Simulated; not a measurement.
**Single-point calculation of MgO**

The run: single-point calculation of MgO (12 atoms in the cell). Method and program: DFT PBE, scalar-relativistic, plane waves, PAW, PAW set soft_1, no spin polarisation.

The structure derives from a Materials Project entry. Figures and captions count atoms from 1; the log counts them from 0 in places.

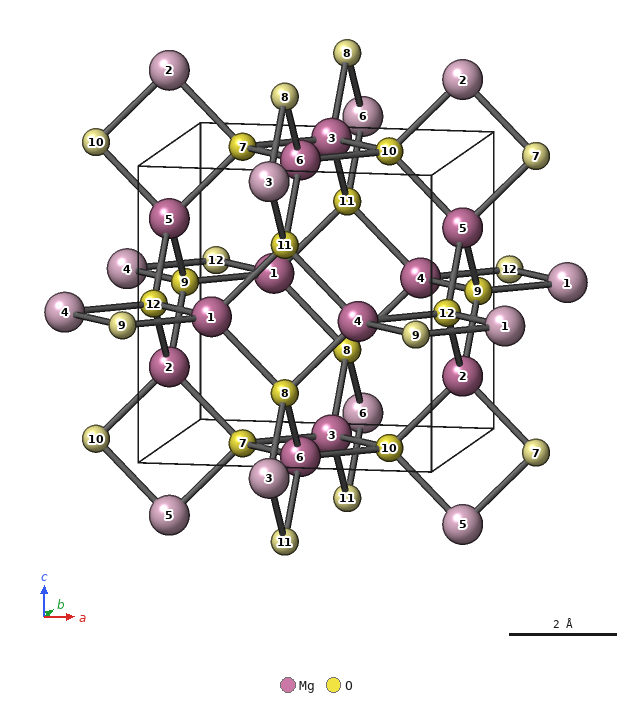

Fig. 1: The structure as given in the input (ball-and-stick view of the cell of the calculation, seen slightly off an axis; neighbours outside the cell are drawn fainter; atoms are numbered from 1 in the order of the input). Near neighbours in the crystal (not all of them lie inside the picture): Mg has 4 O at 1.99 Å; O has 4 Mg at 1.99 Å.

### The input
```yaml
crystal:
  lattice:
    - [5.640578, 0.0, 0.0]
    - [0.0, 5.640578, 0.0]
    - [0.0, 0.0, 5.640578]
  atoms:
    - { symbol: Mg, position: [0.25, 0.0, 0.5] }
    - { symbol: Mg, position: [0.0, 0.5, 0.25] }
    - { symbol: Mg, position: [0.5, 0.75, 0.0] }
    - { symbol: Mg, position: [0.75, 0.0, 0.5] }
    - { symbol: Mg, position: [0.0, 0.5, 0.75] }
    - { symbol: Mg, position: [0.5, 0.25, 0.0] }
    - { symbol: O, position: [0.25, 0.5, 0.0] }
    - { symbol: O, position: [0.5, 0.0, 0.25] }
    - { symbol: O, position: [0.0, 0.75, 0.5] }
    - { symbol: O, position: [0.75, 0.5, 0.0] }
    - { symbol: O, position: [0.5, 0.0, 0.75] }
    - { symbol: O, position: [0.0, 0.25, 0.5] }
basis:
  ecutwfc: 420
kpoints:
  mp_grid: { grid: [4, 4, 4] }
hamiltonian:
  xc: pbe
  pseudopotentials: { kind: paw, paw: { folder: soft_1 } }
scf:
  occupations: { method: gaussian, width: 0.1 }
output:
  forces: true
  stress: true
  eigenvalues: true
```

Hardware: 4 threads of Intel Xeon (Granite Rapids), 32 GiB of memory available, shared host.

Run as:
```bash
dft run input.yaml --threads 4 --pin off --max-ram 8192MiB --backend cpu --events-out ev --progress --plain --runs-dir out
```

### Log
```
Engine: dft, x86_64-unknown-linux-gnu
Pseudopotentials: kind: paw
Pseudopotential: Mg, paw, valence charge 10, recommended cutoff 420 eV (normal), [file]
Pseudopotential: O, paw, valence charge 6, recommended cutoff 420 eV (normal), [file]
Functional definition: PBE
  parameter kappa = 0.804
  parameter beta = 0.06672455060314922
  exchange = pbe_x(kappa = kappa, mu = beta*pi^2/3)
  correlation = pbe_c(beta = beta)
Crystal: 12 atoms, lattice volume = 179.461 Å³
Basis set: ecut = 420 eV, 3431 PW (Γ), exchange–correlation on 80×80×80 points (8 copies of the dense FFT grid, shifted against one another)
Bands: 60, of which v1, the nominal top of the filled ones, is band 48 counted from 1 (47 counted from 0)
Symmetry: 48 space group operations
Space group: Pm-3n (ITA 223), of the structure as read, at distance tolerance 5.6e-5 Å
k-points: 10 of 64
Non-local potential: Mg, projectors of the file, l = 0: 3, l = 1: 2, l = 2: 1
Non-local potential: O, projectors of the file, l = 0: 2, l = 1: 2, l = 2: 1
PAW form: soft (Blöchl's): semilocal exchange-correlation on the pseudo side does not see the compensation charge
PAW one-centre angular grid: Mg, 110 points (default); XC on 64 Gauss nodes
PAW one-centre angular grid: O, 110 points (default); XC on 64 Gauss nodes
Initial density: superposition of atomic densities (chi_scale 0.1, normalization cell, long waves kept (reshape's long-wave potential 0.01 eV rms))
Initial wavefunctions: pseudopotential atomic-orbital guess
Functional: x = pbe(κ = 0.804, μ = 0.2195149727645171), c = pbe(β = 0.06672455060314922)
SCF iter   1: F=—  HF=-14965.124968 eV  |F-HF|=—  |Δ(HF+E_count)|=         —  Δρ=6.44e-2  dr2=7.94e0  ethr=3.10e-3  ⟨swp⟩=6.1  Hψ=2505  notcnv=0  defer=2
preconditioner: auto → Resta (q_TF=auto, 2.458 Å⁻¹)  ε∞=2.9  [insulator: Δε(μ)=3.806 eV  Ē_g=13.922 eV  σ=0.100 eV  W_gap=1.00  n_scr=32 (ndim 8)  ℏωp=19.2 eV  f_vac=0.068  D(μ)=0.00/eV (n_scr^D=0)  ε∞_Penn≈2.9]
SCF iter   2: F=—  HF=-14963.584817 eV  |F-HF|=—  |Δ(HF+E_count)|=    1.54e0  Δρ=3.44e-2  dr2=2.20e0  ethr=3.10e-3  ⟨swp⟩=2.4  Hψ=1162  notcnv=0  defer=63
SCF iter   3: F=—  HF=-14963.342695 eV  |F-HF|=—  |Δ(HF+E_count)|=   2.42e-1  Δρ=1.47e-2  dr2=5.86e-1  ethr=2.29e-3  ⟨swp⟩=2.3  Hψ=780  notcnv=0  defer=23
automatic band count: iteration 3 solves 56 bands in place of 60: the levels show a gap, and the empty bands left out lie too high to hold charge; the band table lists the bands solved (type scf.n_extra_bands for more)
SCF iter   4: F=—  HF=-14963.246422 eV  |F-HF|=—  |Δ(HF+E_count)|=   9.63e-2  Δρ=4.17e-3  dr2=3.60e-2  ethr=6.11e-4  ⟨swp⟩=2.2  Hψ=890  notcnv=0  defer=26
SCF iter   5: F=—  HF=-14963.263032 eV  |F-HF|=—  |Δ(HF+E_count)|=   1.66e-2  Δρ=1.34e-3  dr2=4.59e-3  ethr=3.75e-5  ⟨swp⟩=2.0  Hψ=776  notcnv=0  defer=30
SCF iter   6: F=—  HF=-14963.273800 eV  |F-HF|=—  |Δ(HF+E_count)|=   1.08e-2  Δρ=2.50e-4  dr2=1.14e-4  ethr=4.78e-6  ⟨swp⟩=2.0  Hψ=819  notcnv=0  defer=20
automatic band count: iteration 6 solves 55 bands in place of 56: the levels show a gap, and the empty bands left out lie too high to hold charge; the band table lists the bands solved (type scf.n_extra_bands for more)
SCF iter   7: F=—  HF=-14963.274624 eV  |F-HF|=—  |Δ(HF+E_count)|=   8.24e-4  Δρ=4.64e-5  dr2=3.46e-6  ethr=1.19e-7  ⟨swp⟩=2.1  Hψ=802  notcnv=0  defer=20
SCF iter   8: F=—  HF=-14963.274197 eV  |F-HF|=—  |Δ(HF+E_count)|=   4.27e-4  Δρ=7.20e-6  dr2=6.00e-8  ethr=1.04e-10  ⟨swp⟩=10.0  Hψ=2923  notcnv=0
SCF iter   9: F=-14963.274198 eV  HF=-14963.274198 eV  |F-HF|=9.68e-9  |Δ(HF+E_count)|=   8.75e-7  Δρ=1.86e-6  dr2=5.40e-9  ethr=6.25e-11  ⟨swp⟩=3.1  Hψ=2256  notcnv=0
SCF 1 converged in 9 iterations: F = -14963.274198 eV  dr2 = 5.40e-9
  greatest PAW one-centre occupation: 1.000 electrons in one spin orbital (limit 2), on the Mg atom at site 5 (counted from 0), in its partial waves of l = 0
```

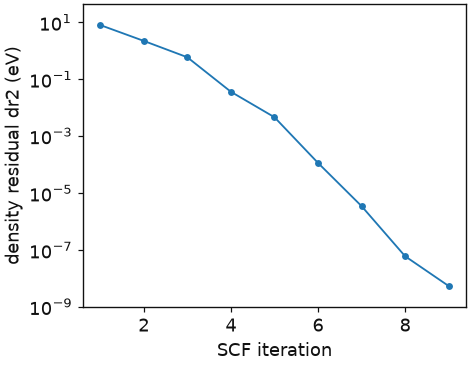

Fig. 2: Convergence of the self-consistent field: density residual dr2 against the SCF iteration. The residual falls at every step.

```
SCF converged after 9 iterations
Free energy (F): -14963.274198 eV
Harris-Foulkes:  -14963.274198 eV  (|F-HF|=9.68e-9)
Internal energy: -14963.274198 eV  (E = F + TS)
E sigma→0 (E₀):  -14963.274198 eV
Fermi energy:    4.328818 eV
--- Per-component energies (eV) ---
  E_band       = -2219.337156
  E_kinetic    = 1447.059498
  E_local      = -13844.571977  (includes V_loc(G=0)·N_el)
  E_nonlocal   = 1482.323970
  E_hartree    = 4986.993148
  E_xc         = -597.526729
  E_vxc        = -764.619747  (∫ρ·V_xc dr)
  E_paw        = -2779.209889  (= ΣΔE_a)
  E_vpaw       = -513.514300  (= ΣTr[D̂ρ^β])
  E_aug_tail   = 0.003750  (compensation charges beyond the density's cutoff)
  E_ewald      = -5658.345968
  E_smearing   = -0.000000  (= −TS)
  E_closure    = 0.000000  (closes the sum)
  Σ components = -14963.274198   (vs F -14963.274198, Δ=0.00e0)
--- Forces (eV/Å), atoms counted from 1 ---
  atom   1  Mg     0.00000000    -0.00000000     0.00000000
  atom   2  Mg     0.00000000     0.00000000    -0.00000000
  atom   3  Mg     0.00000000     0.00000000    -0.00000000
  atom   4  Mg     0.00000000     0.00000000     0.00000000
  atom   5  Mg    -0.00000000     0.00000000    -0.00000000
  atom   6  Mg    -0.00000000    -0.00000000    -0.00000000
  atom   7  O     -0.00000000    -0.00000000     0.00000000
  atom   8  O      0.00000000    -0.00000000     0.00000000
  atom   9  O      0.00000000     0.00000000     0.00000000
  atom  10  O     -0.00000000     0.00000000     0.00000000
  atom  11  O     -0.00000000     0.00000000     0.00000000
  atom  12  O     -0.00000000    -0.00000000     0.00000000
  max |Σ_I F_I| component: 1.17e-17 eV/Å
--- Stress (GPa, compression-positive) ---
       -0.348044       0.000000      -0.000000
        0.000000      -0.348044       0.000000
       -0.000000       0.000000      -0.348044
  P = ⅓ Tr σ = -0.3480 GPa (-3.480 kbar)
--- Band table (eV; the first three rows and the last of 10) ---
  k-point 0: bands = ["-69.1412", "-69.1400", "-69.1400", "-69.1343", "-69.1343", "-69.1343", "-35.9362", "-35.9362", "-35.9362", "-35.9200", "-35.9200", "-35.9200", "-35.9186", "-35.9186", "-35.9186", "-35.9161", "-35.9161", "-35.9161", "-35.9011", "-35.9011", "-35.8893", "-35.8178", "-35.8178", "-35.8178", "-13.1563", "-12.7122", "-12.7122", "-12.3002", "-12.3002", "-12.3002", "-0.2663", "-0.2663", "0.2243", "0.5212", "0.5212", "0.5212", "1.6697", "1.6697", "1.6697", "2.0135", "2.0135", "2.0135", "2.2618", "2.2618", "2.2618", "2.8726", "2.8726", "2.8726", "5.7728", "8.9561", "10.8124", "10.8124", "10.8124", "12.2068", "12.2068"]
  k-point 1: bands = ["-69.1409", "-69.1401", "-69.1393", "-69.1352", "-69.1343", "-69.1343", "-35.9358", "-35.9358", "-35.9343", "-35.9231", "-35.9208", "-35.9208", "-35.9183", "-35.9178", "-35.9178", "-35.9166", "-35.9166", "-35.9165", "-35.8993", "-35.8963", "-35.8832", "-35.8294", "-35.8178", "-35.8178", "-13.0901", "-12.7748", "-12.6599", "-12.3706", "-12.3000", "-12.3000", "-0.2534", "-0.1667", "0.3239", "0.5237", "0.5237", "0.8104", "1.5634", "1.5634", "1.7365", "1.7501", "2.1681", "2.1822", "2.1822", "2.1968", "2.1968", "2.3258", "2.8719", "2.8719", "6.4004", "8.6969", "10.4183", "10.7872", "10.7872", "11.3269", "12.1184"]
  k-point 2: bands = ["-69.1405", "-69.1405", "-69.1373", "-69.1373", "-69.1343", "-69.1343", "-35.9353", "-35.9353", "-35.9292", "-35.9292", "-35.9208", "-35.9208", "-35.9186", "-35.9186", "-35.9174", "-35.9174", "-35.9163", "-35.9163", "-35.8965", "-35.8965", "-35.8572", "-35.8572", "-35.8178", "-35.8178", "-12.9306", "-12.9306", "-12.5242", "-12.5242", "-12.2997", "-12.2997", "-0.2146", "-0.2146", "0.5234", "0.5234", "1.1110", "1.1110", "1.3562", "1.3562", "1.5166", "1.5166", "1.9525", "1.9525", "2.1237", "2.1237", "2.3036", "2.3036", "2.8711", "2.8711", "7.6764", "7.6764", "10.4828", "10.4828", "10.7461", "10.7461", "12.1288"]
  k-point 9: bands = ["-69.1374", "-69.1374", "-69.1374", "-69.1374", "-69.1374", "-69.1374", "-35.9269", "-35.9269", "-35.9253", "-35.9253", "-35.9253", "-35.9253", "-35.9253", "-35.9253", "-35.9177", "-35.9177", "-35.9177", "-35.9177", "-35.8571", "-35.8571", "-35.8571", "-35.8571", "-35.8571", "-35.8571", "-12.5944", "-12.5944", "-12.5944", "-12.5944", "-12.5944", "-12.5944", "0.4809", "0.4809", "0.9296", "0.9296", "0.9296", "0.9296", "0.9296", "0.9296", "1.8945", "1.8945", "1.8945", "1.8945", "1.8945", "1.8945", "2.0866", "2.0866", "2.0866", "2.0866", "9.2890", "9.2890", "10.2544", "10.2544", "10.2544", "10.2544", "10.2544"]
```

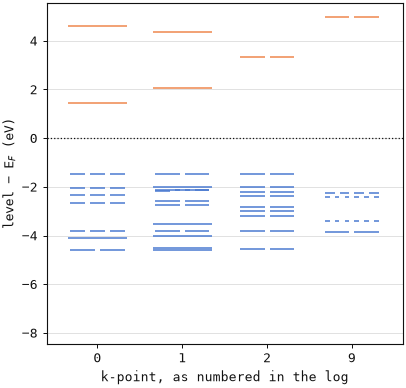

Fig. 3: Kohn–Sham levels near the Fermi level (dotted) at the few k-points that the log prints; levels within 0.02 eV of each other stand side by side. Among these points the highest filled and lowest empty levels are 2.90 eV apart, which is the gap on the mesh.

### Summary

| quantity | value |
| --- | --- |
| outcome | converged |
| space group (tolerance 0.01 Å) | Pm-3n (223) |
| electrons treated | 96 |
| free energy | −14963.2742 eV |
| Fermi energy | 4.329 eV |
| gap on the k-point mesh | 2.90 eV |
| pressure | −0.35 GPa |
| largest force (length of the vector) | under 0.001 eV/Å |
| wall time | 0.98 s (CPU time 3.4 s) |
| peak memory | 0.59 GiB |
